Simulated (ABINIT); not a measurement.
**A GW chain in ABINIT: KCl (Pm-3m)**

Aim: the G0W0 gap of KCl (Pm-3m) on LDA, step by step.

Main program and level: ABINIT 10.8.3; LDA and many-body steps on it, plane waves.

### Step 1. Starting point

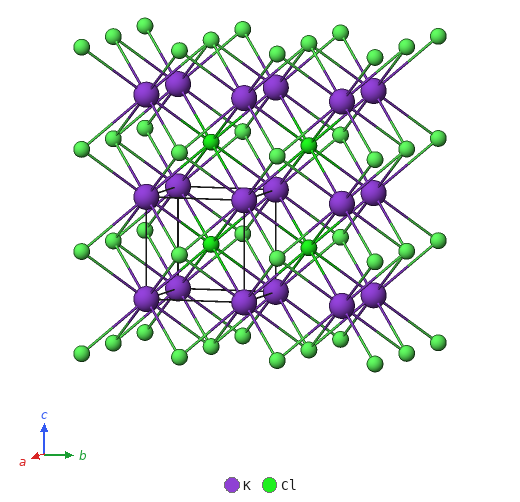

The cell as given, slightly off an axis (potassium purple, chlorine green). 1×2×2 cells are drawn. Some periodic images of atoms are drawn too.

The cell and positions are those that the Materials Project relaxed with its own functionals (PBE, PBE+U or r2SCAN), kept fixed. This is not the form that KCl usually takes at ambient conditions.

### Step 2. Ground state

This step: ABINIT 10.8.3; DFT, LDA, plane waves, norm-conserving pseudopotentials.

The ground-state density comes first.

Input file run.abi:

```
acell 3*1.0 Angstrom
rprim 
  3.839196000000 0.000000000000 0.000000000000
  0.000000000000 3.839196000000 0.000000000000
  0.000000000000 0.000000000000 3.839196000000
ntypat 2
znucl 19 17
natom 2
typat 1 2
xred 
  0.000000000000 0.000000000000 0.000000000000
  0.500000000000 0.500000000000 0.500000000000
pp_dirpath "pseudos"
pseudos "K.upf, Cl.upf"
ecut 32
ngkpt 6 6 6
nshiftk 1
shiftk 0 0 0
kptopt 1
chksymbreak 0
nband 13
occopt 1
tolvrs 1e-10
nstep 60
prtwf 0
optforces 0
optstress 0
indata_prefix "in"
outdata_prefix "out"
tmpdata_prefix "tmp"
```

The run is started by

```sh
OMP_NUM_THREADS=1 mpirun -n 4 abinit run.abi > log
```

Numbers of over 12 decimals in the logs are rounded to 6 here.

Log:

```text
.Version 10.8.3 of ABINIT. v10.8.2 released Aug 2026.

 Symmetries : space group Pm -3 m (#221); Bravais cP (primitive cubic)
================================================================================
 Values of the parameters that define the memory need of the present run
     intxc =       0    ionmov =       0      iscf =       7    lmnmax =       6
     lnmax =       6     mgfft =      40  mpssoang =       3    mqgrid =    3001
     natom =       2  nloc_mem =       1    nspden =       1   nspinor =       1
    nsppol =       1      nsym =      48    n1xccc =    2501    ntypat =       2
    occopt =       1   xclevel =       1
-    mband =          13        mffmem =           1         mkmem =           5
       mpw =        3328          nfft =       64000          nkpt =          20
================================================================================
  Rough estimation (10% accuracy) of disk space for files :
================================================================================

--------------------------------------------------------------------------------
------------- Echo of variables that govern the present computation ------------
--------------------------------------------------------------------------------
 -outvars: echo values of preprocessed input variables --------
            acell      1.8897261259E+00  1.8897261259E+00  1.8897261259E+00 Bohr

      chksymbreak           0
             ecut      3.20000000E+01 Hartree
-          fftalg         312

              ixc       -1012
              kpt      0.00000000E+00  0.00000000E+00  0.00000000E+00
                       1.66666667E-01  0.00000000E+00  0.00000000E+00
                       3.33333333E-01  0.00000000E+00  0.00000000E+00
                       5.00000000E-01  0.00000000E+00  0.00000000E+00
                       1.66666667E-01  1.66666667E-01  0.00000000E+00
                       3.33333333E-01  1.66666667E-01  0.00000000E+00
                       5.00000000E-01  1.66666667E-01  0.00000000E+00
                       3.33333333E-01  3.33333333E-01  0.00000000E+00
                       5.00000000E-01  3.33333333E-01  0.00000000E+00
   [... 9 further rows ...]
                       5.00000000E-01  5.00000000E-01  3.33333333E-01
                       5.00000000E-01  5.00000000E-01  5.00000000E-01
         kptrlatt        6    0    0      0    6    0      0    0    6
          kptrlen      4.35301739E+01
P           mkmem           5
            natom           2
            nband          13
            ngfft          40      40      40
             nkpt          20
            nstep          60
             nsym          48
           ntypat           2
              occ      2.000000  2.000000  2.000000  2.000000  2.000000  2.000000
                       2.000000  2.000000  0.000000  0.000000  0.000000  0.000000
                       0.000000
        optforces           0
        optstress           0
            prtwf           0
            rprim      3.8391960000E+00  0.0000000000E+00  0.0000000000E+00
[...]
spgroup         221

           tolvrs      1.00000000E-10

             xred      0.0000000000E+00  0.0000000000E+00  0.0000000000E+00
[...]
znucl       19.00000   17.00000

================================================================================

 chkinp: Checking input parameters for consistency.

================================================================================
== DATASET  1 ==================================================================
-   mpi_nproc: 4, omp_nthreads: 1 (-1 if OMP is not activated)

--- !DatasetInfo
iteration_state: {dtset: 1, }
dimensions: {natom: 2, nkpt: 20, mband: 13, nsppol: 1, nspinor: 1, nspden: 1, mpw: 3328, }
cutoff_energies: {ecut:  32.0, pawecutdg:  -1.0, }
electrons: {nelect:   1.60000000E+01, charge:   0.00000000E+00, occopt:   1.00000000E+00, tsmear:   1.00000000E-02, }

 Real(R)+Recip(G) space primitive vectors, cartesian coordinates (Bohr,Bohr^-1):
 R(1)=  7.2550290  0.0000000  0.0000000  G(1)=  0.1378354  0.0000000  0.0000000
 R(2)=  0.0000000  7.2550290  0.0000000  G(2)=  0.0000000  0.1378354  0.0000000
 R(3)=  0.0000000  0.0000000  7.2550290  G(3)=  0.0000000  0.0000000  0.1378354
 Unit cell volume ucvol=  3.8187168E+02 bohr^3
 Angles (23,13,12)=  9.00000000E+01  9.00000000E+01  9.00000000E+01 degrees

 getcut: wavevector=  0.0000  0.0000  0.0000  ngfft=  40  40  40
         ecut(hartree)=     32.000   => boxcut(ratio)=   2.16511

--- Pseudopotential description ------------------------------------------------
- K Generated using ONCVPSP code by D. R. Hamann
- 19.00000   9.00000  180309                  znucl, zion, pspdat
12 -1012 2 -1 2170                            pspcod,pspxc,lmax,lloc,mmax
     nproj     2     2     2
  pspatm : epsatm=    8.21740868
         --- l  ekb(1:nproj) -->
[...]
pspatm: atomic psp has been read  and splines computed

- Cl Generated using ONCVPSP code by D. R. Hamann
- 17.00000   7.00000  180309                  znucl, zion, pspdat
12 -1012 2 -1 1016                            pspcod,pspxc,lmax,lloc,mmax
     nproj     2     2     2
  pspatm : epsatm=    8.88507506
         --- l  ekb(1:nproj) -->
[...]
2   -2.920207   -0.831515
 pspatm: atomic psp has been read  and splines computed

   2.73639740E+02                                ecore*ucvol(ha*bohr**3)
--------------------------------------------------------------------------------

_setup2: Arith. and geom. avg. npw (full set) are    3301.514    3301.483

================================================================================

--- !BeginCycle
iteration_state: {dtset: 1, }
solver: {iscf: 7, nstep: 60, nline: 4, wfoptalg: 0, }
tolerances: {tolvrs: 1.00E-10, }

     iter   Etot(hartree)      deltaE(h)  residm     vres2
 ETOT  1  -46.435594694202    -4.644E+01 5.060E-02 1.031E+02
 ETOT  2  -46.459385487585    -2.379E-02 4.503E-03 4.712E+00
 ETOT  3  -46.460545037067    -1.160E-03 2.289E-03 1.244E+00
 ETOT  4  -46.460658283825    -1.132E-04 1.527E-03 7.786E-03
 ETOT  5  -46.460658688442    -4.046E-07 1.568E-03 4.558E-05
 ETOT  6  -46.460658691367    -2.925E-09 1.418E-03 5.375E-07
 ETOT  7  -46.460658691436    -6.913E-11 1.142E-03 1.012E-08
 ETOT  8  -46.460658691437    -1.428E-12 7.525E-04 1.082E-09
 ETOT  9  -46.460658691437    -2.771E-13 5.037E-04 9.001E-12

 At SCF step    9       vres2   =  9.00E-12 < tolvrs=  1.00E-10 =>converged.

--- !ResultsGS
iteration_state: {dtset: 1, }
comment   : Summary of ground state results
lattice_vectors:
- [  7.2550290,   0.0000000,   0.0000000, ]
- [  0.0000000,   7.2550290,   0.0000000, ]
- [  0.0000000,   0.0000000,   7.2550290, ]
lattice_lengths: [   7.25503,    7.25503,    7.25503, ]
lattice_angles: [ 90.000,  90.000,  90.000, ] # degrees, (23, 13, 12)
lattice_volume:   3.8187168E+02
convergence: {deltae: -2.771E-13, res2:  9.001E-12, residm:  5.037E-04, diffor:  0.000E+00, }
etotal    :  -4.64606587E+01
entropy   :   0.00000000E+00
fermie    :   2.60130862E-02
cartesian_stress_tensor: null
pressure_GPa: null
xred      :
- [  0.0000E+00,   0.0000E+00,   0.0000E+00,  K]
- [  5.0000E-01,   5.0000E-01,   5.0000E-01, Cl]
cartesian_forces: null
force_length_stats: {min: null, max: null, mean: null, }

 Integrated electronic density in atomic spheres:
 ------------------------------------------------
 Atom  Sphere_radius  Integrated_density
    1        2.00000          6.89099632
    2        2.00000          5.01833095
================================================================================

 ----iterations are completed or convergence reached----

 Mean square residual over all n,k,spin=   77.357E-07; max=  50.371E-05
 reduced coordinates (array xred) for    2 atoms
       0.000000000000      0.000000000000      0.000000000000
       0.500000000000      0.500000000000      0.500000000000
 rms dE/dt=  0.0000E+00; max dE/dt=  0.0000E+00; dE/dt below (all hartree)
    1       0.000000000000      0.000000000000      0.000000000000
    2       0.000000000000      0.000000000000      0.000000000000

 cartesian coordinates (angstrom) at end:
    1      0.000000     0.000000     0.000000
    2      1.919598     1.919598     1.919598
 length scales=  1.889726125908  1.889726125908  1.889726125908 bohr
              =  1.000000000000  1.000000000000  1.000000000000 angstroms
 prteigrs : about to open file out_EIG
 Fermi (or HOMO) energy (hartree) =   0.02601   Average Vxc (hartree)=  -0.32109
 Eigenvalues (hartree) for nkpt=  20  k points:
 kpt#   1, nband= 13, wtk=  0.00463, kpt=  0.0000  0.0000  0.0000 (reduced coord)
  -0.99284   -0.43363   -0.38930   -0.38930   -0.38930    0.01825    0.01825    0.01825
   0.18639    0.25542    0.25542    0.40877    0.40877
 prteigrs : prtvol=0 or 1, do not print more k-points.

--- !EnergyTerms
iteration_state     : {dtset: 1, }
comment             : Components of total free energy in Hartree
kinetic             :  1.58091470027538E+01
hartree             :  8.71835385461227E+00
xc                  : -1.06968220018797E+01
Ewald energy        : -3.23839233180863E+01
psp_core            :  7.16575100630617E-01
local_psp           : -3.51720662358452E+01
non_local_psp       :  6.54807690637701E+00
total_energy        : -4.64606586914374E+01
total_energy_eV     : -1.26425892889540E+03
band_energy         : -5.21785848731958E+00

== END DATASET(S) ==============================================================
================================================================================

 -outvars: echo values of variables after computation  --------
           etotal     -4.6460658691E+01
            nband          13
             nkpt          20
          spgroup         221
 [... the other variables as echoed above ...]

 Calculation completed.
```

Wall time 8.5 s (4 MPI ranks of Arm Neoverse V1, shared host); peak memory 0.29 GiB; 34 s of CPU time.

Numbers from this step:

```
total energy               : -1264.2589 eV
gap                        : 4.364 eV
k of the valence top       : 0.5, 0.5, 0
k of the conduction bottom : 0, 0, 0
least direct gap           : 4.575 eV
```

The gap is indirect, with the least direct gap 0.21 eV higher.

### Step 3. Bands along the symmetry lines

Levels along a band path, at the cheap level, show where the edges lie and whether the meshes to come will hold them.

Input file run.abi:

```
acell 3*1.0 Angstrom
rprim 
  3.839196000000 0.000000000000 0.000000000000
  0.000000000000 3.839196000000 0.000000000000
  0.000000000000 0.000000000000 3.839196000000
ntypat 2
znucl 19 17
natom 2
typat 1 2
xred 
  0.000000000000 0.000000000000 0.000000000000
  0.500000000000 0.500000000000 0.500000000000
pp_dirpath "pseudos"
pseudos "K.upf, Cl.upf"
ecut 32
iscf -2
irdden 1
kptopt 0
nkpt 50
kpt 
  0.00000000 0.00000000 0.00000000
  0.00000000 0.06250000 0.00000000
  0.00000000 0.12500000 0.00000000
  0.00000000 0.18750000 0.00000000
  0.00000000 0.25000000 0.00000000
  0.00000000 0.31250000 0.00000000
  0.00000000 0.37500000 0.00000000
  0.00000000 0.43750000 0.00000000
  0.00000000 0.50000000 0.00000000
  0.06250000 0.50000000 0.00000000
  0.12500000 0.50000000 0.00000000
  0.18750000 0.50000000 0.00000000
  0.25000000 0.50000000 0.00000000
  0.31250000 0.50000000 0.00000000
  0.37500000 0.50000000 0.00000000
  0.43750000 0.50000000 0.00000000
  0.50000000 0.50000000 0.00000000
  0.43750000 0.43750000 0.00000000
  0.37500000 0.37500000 0.00000000
  0.31250000 0.31250000 0.00000000
  0.25000000 0.25000000 0.00000000
  0.18750000 0.18750000 0.00000000
  0.12500000 0.12500000 0.00000000
  0.06250000 0.06250000 0.00000000
  0.00000000 0.00000000 0.00000000
  0.06250000 0.06250000 0.06250000
  0.12500000 0.12500000 0.12500000
  0.18750000 0.18750000 0.18750000
  0.25000000 0.25000000 0.25000000
  0.31250000 0.31250000 0.31250000
  0.37500000 0.37500000 0.37500000
  0.43750000 0.43750000 0.43750000
  0.50000000 0.50000000 0.50000000
  0.43750000 0.50000000 0.43750000
  0.37500000 0.50000000 0.37500000
  0.31250000 0.50000000 0.31250000
  0.25000000 0.50000000 0.25000000
  0.18750000 0.50000000 0.18750000
  0.12500000 0.50000000 0.12500000
  0.06250000 0.50000000 0.06250000
  0.00000000 0.50000000 0.00000000
  0.50000000 0.50000000 0.50000000
  0.50000000 0.50000000 0.43750000
  0.50000000 0.50000000 0.37500000
  0.50000000 0.50000000 0.31250000
  0.50000000 0.50000000 0.25000000
  0.50000000 0.50000000 0.18750000
  0.50000000 0.50000000 0.12500000
  0.50000000 0.50000000 0.06250000
  0.50000000 0.50000000 0.00000000
istwfk *1
nband 15
nbdbuf 2
tolwfr 1e-08
nstep 40
prtwf 0
prtvol 0
indata_prefix "in"
outdata_prefix "out"
tmpdata_prefix "tmp"
```

Log:

```text
.Version 10.8.3 of ABINIT. v10.8.2 released Aug 2026.

 Symmetries : space group Pm -3 m (#221); Bravais cP (primitive cubic)
[... echo of the input left out ...]
== DATASET  1 ==================================================================
-   mpi_nproc: 4, omp_nthreads: 1 (-1 if OMP is not activated)

--- !DatasetInfo
iteration_state: {dtset: 1, }
dimensions: {natom: 2, nkpt: 50, mband: 15, nsppol: 1, nspinor: 1, nspden: 1, mpw: 3362, }
cutoff_energies: {ecut:  32.0, pawecutdg:  -1.0, }
electrons: {nelect:   1.60000000E+01, charge:   0.00000000E+00, occopt:   1.00000000E+00, tsmear:   1.00000000E-02, }

 Real(R)+Recip(G) space primitive vectors, cartesian coordinates (Bohr,Bohr^-1):
 R(1)=  7.2550290  0.0000000  0.0000000  G(1)=  0.1378354  0.0000000  0.0000000
 R(2)=  0.0000000  7.2550290  0.0000000  G(2)=  0.0000000  0.1378354  0.0000000
 R(3)=  0.0000000  0.0000000  7.2550290  G(3)=  0.0000000  0.0000000  0.1378354
 Unit cell volume ucvol=  3.8187168E+02 bohr^3
 Angles (23,13,12)=  9.00000000E+01  9.00000000E+01  9.00000000E+01 degrees

 getcut: wavevector=  0.0000  0.0000  0.0000  ngfft=  40  40  40
         ecut(hartree)=     32.000   => boxcut(ratio)=   2.16511

--- Pseudopotential description ------------------------------------------------
- K Generated using ONCVPSP code by D. R. Hamann
- 19.00000   9.00000  180309                  znucl, zion, pspdat
12 -1012 2 -1 2170                            pspcod,pspxc,lmax,lloc,mmax
     nproj     2     2     2
  pspatm : epsatm=    8.21740868
         --- l  ekb(1:nproj) -->
             0   10.940065    0.829722
             1    4.437415    0.568178
             2   -3.386874   -1.066382
 pspatm: atomic psp has been read  and splines computed

- Cl Generated using ONCVPSP code by D. R. Hamann
- 17.00000   7.00000  180309                  znucl, zion, pspdat
12 -1012 2 -1 1016                            pspcod,pspxc,lmax,lloc,mmax
     nproj     2     2     2
  pspatm : epsatm=    8.88507506
         --- l  ekb(1:nproj) -->
[...]
pspatm: atomic psp has been read  and splines computed

--------------------------------------------------------------------------------

================================================================================
 prteigrs : about to open file out_EIG
 Non-SCF case, kpt    1 (  0.00000  0.00000  0.00000), residuals and eigenvalues=
  4.85E-09  6.34E-09  4.28E-09  5.18E-09  6.34E-09  1.88E-09  4.35E-09  6.95E-09
  5.13E-09  3.24E-09  7.18E-09  5.37E-09  9.35E-09  1.16E-07  5.96E-08
 -9.9284E-01 -4.3363E-01 -3.8930E-01 -3.8930E-01 -3.8930E-01  1.8248E-02
  1.8248E-02  1.8248E-02  1.8639E-01  2.5542E-01  2.5542E-01  4.0877E-01
[...]
Non-SCF case, kpt    2 (  0.00000  0.06250  0.00000), residuals and eigenvalues=
  8.67E-09  8.73E-09  2.09E-09  9.53E-09  5.72E-09  9.88E-09  1.44E-09  4.10E-09
[...]
2.70E-09  1.66E-09  2.74E-09  4.09E-09  7.22E-09  7.75E-09  3.98E-09  6.90E-09
  6.52E-09  7.48E-09  8.41E-09  7.05E-10  2.71E-09  3.94E-09  2.61E-06
[...]
Non-SCF case, kpt   49 (  0.50000  0.50000  0.06250), residuals and eigenvalues=
[...]
Non-SCF case, kpt   50 (  0.50000  0.50000  0.00000), residuals and eigenvalues=
[...]
-9.9137E-01 -4.2364E-01 -3.9806E-01 -3.9806E-01 -3.8716E-01 -1.9373E-02
 -1.9373E-02  2.6013E-02  2.3942E-01  2.8218E-01  3.4513E-01  3.4513E-01
[...]
--- !ResultsGS
iteration_state: {dtset: 1, }
comment   : Summary of ground state results
lattice_vectors:
- [  7.2550290,   0.0000000,   0.0000000, ]
- [  0.0000000,   7.2550290,   0.0000000, ]
- [  0.0000000,   0.0000000,   7.2550290, ]
lattice_lengths: [   7.25503,    7.25503,    7.25503, ]
lattice_angles: [ 90.000,  90.000,  90.000, ] # degrees, (23, 13, 12)
lattice_volume:   3.8187168E+02
convergence: {deltae:  0.000E+00, res2:  0.000E+00, residm:  9.992E-09, diffor:  0.000E+00, }
etotal    :  -4.64606587E+01
entropy   :   0.00000000E+00
fermie    :   2.60130862E-02
cartesian_stress_tensor: null
pressure_GPa: null
xred      :
- [  0.0000E+00,   0.0000E+00,   0.0000E+00,  K]
- [  5.0000E-01,   5.0000E-01,   5.0000E-01, Cl]
cartesian_forces: null
force_length_stats: {min: null, max: null, mean: null, }

 Integrated electronic density in atomic spheres:
 ------------------------------------------------
 Atom  Sphere_radius  Integrated_density
[...]
================================================================================

 ----iterations are completed or convergence reached----

 Mean square residual over all n,k,spin=   57.762E-10; max=  99.924E-10
 reduced coordinates (array xred) for    2 atoms
       0.000000000000      0.000000000000      0.000000000000
       0.500000000000      0.500000000000      0.500000000000

 cartesian coordinates (angstrom) at end:
    1      0.000000     0.000000     0.000000
    2      1.919598     1.919598     1.919598
 length scales=  1.889726125908  1.889726125908  1.889726125908 bohr
              =  1.000000000000  1.000000000000  1.000000000000 angstroms
 prteigrs : about to open file out_EIG
 Eigenvalues (hartree) for nkpt=  50  k points:
 kpt#   1, nband= 15, wtk=  1.00000, kpt=  0.0000  0.0000  0.0000 (reduced coord)
[...]
kpt#   2, nband= 15, wtk=  1.00000, kpt=  0.0000  0.0625  0.0000 (reduced coord)
[...]
kpt#   3, nband= 15, wtk=  1.00000, kpt=  0.0000  0.1250  0.0000 (reduced coord)
[...]
kpt#  49, nband= 15, wtk=  1.00000, kpt=  0.5000  0.5000  0.0625 (reduced coord)
  -0.99135   -0.42345   -0.39798   -0.39798   -0.38751   -0.01955   -0.01955    0.02361
   0.24198    0.28624    0.34441    0.34441    0.42465    0.42465    0.46385
 kpt#  50, nband= 15, wtk=  1.00000, kpt=  0.5000  0.5000  0.0000 (reduced coord)
  -0.99137   -0.42364   -0.39806   -0.39806   -0.38716   -0.01937   -0.01937    0.02601
   0.23942    0.28218    0.34513    0.34513    0.42653    0.42654    0.46371

== END DATASET(S) ==============================================================
================================================================================

 -outvars: echo values of variables after computation  --------
            nband          15
             nkpt          50
          spgroup         221
 [... the other variables as echoed above ...]

 Calculation completed.
```

Elapsed: 14 s, on 4 MPI ranks; peak memory 0.28 GiB; 54 s of CPU time.

Numbers from this step:

```yaml
gap: 4.364 eV
k_of_the_valence_top: 0.5, 0.5, 0
k_of_the_conduction_bottom: 0, 0, 0
least_direct_gap: 4.575 eV
```

The gap is 4.364 eV, as in the run before at this level.

Electronic bands along the path, in eV, zero at the top of the highest filled band; v1 is the highest filled band, c1 the lowest empty one:

```csv
point,v4,v3,v2,v1,c1,c2,c3,c4
Γ,-11.30,-0.21,-0.21,-0.21,4.36,6.24,6.24,10.42
X,-11.16,-1.85,-0.22,-0.22,7.30,7.61,7.90,9.78
M,-11.24,-1.23,-1.23,0.00,5.81,6.97,8.68,8.68
Γ,-11.30,-0.21,-0.21,-0.21,4.36,6.24,6.24,10.42
R,-11.48,-1.37,-1.37,-1.37,8.41,8.41,8.41,9.64
X,-11.16,-1.85,-0.22,-0.22,7.30,7.61,7.90,9.78
jump to R,-11.48,-1.37,-1.37,-1.37,8.41,8.41,8.41,9.64
M,-11.24,-1.23,-1.23,0.00,5.81,6.97,8.68,8.68
```

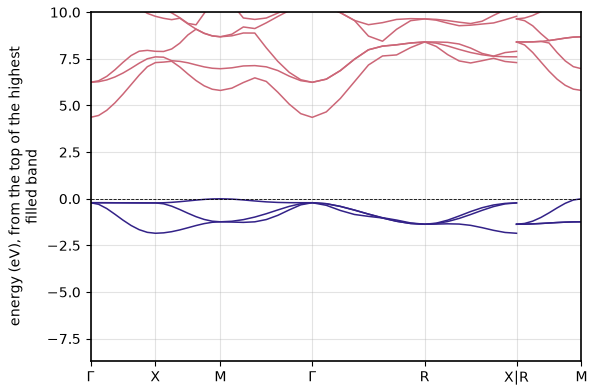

Electronic bands along the path; lines of filled and empty bands in two colours.

(Continued in part 2 of 2.)

[Paths, hosts, dates, memory and timing lines, banners, echoed tables and standing remarks are left out of the program output.]

[Logs are printed without paths, hosts, clocks, repeated set-up lines and the standing remarks that a program may print on its own settings, such as how far it seeks lower states.]

[Runs of the session that timed out or met a known fault of the program may be left out.]

[Hosts, paths, dates, database ids (printed as entryN), source tags and the programs' standing remarks are cut or masked in the printed files.]

[G0W0 gaps are taken among the corrected bands and points alone; a level outside them can change the order at an edge.]

[Where the unnamed code stands beside ABINIT at settings called matched, ABINIT's density can come from a denser mesh and the files from another edition; pairs whose starting gaps differed by over 0.03 eV were left out, so agreement reads better than it is.]
